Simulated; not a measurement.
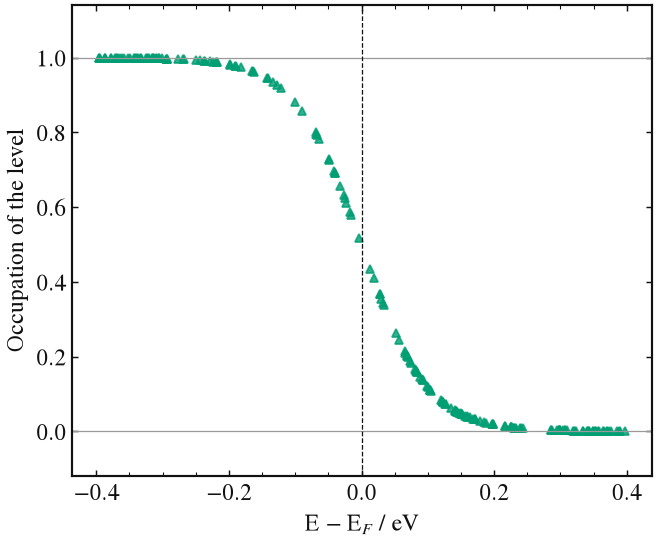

Occupations of the one-electron levels of the k mesh against their energy, from a run on IrRu, space group P-6m2 (No. 187), 2 atoms in the cell, with the program.

Question: Name the smearing function and its width.

Answer: Fermi-Dirac smearing with a width of 0.05 eV. The occupations stay between 0 and 1 and have long exponential tails; the slope at the Fermi level is 1/(4 × width).

The run behind this (2 atoms in its input) took 9.3 s of wall time on one thread of Arm Neoverse V2. The host was shared, so the time is rough. The program was a development build.
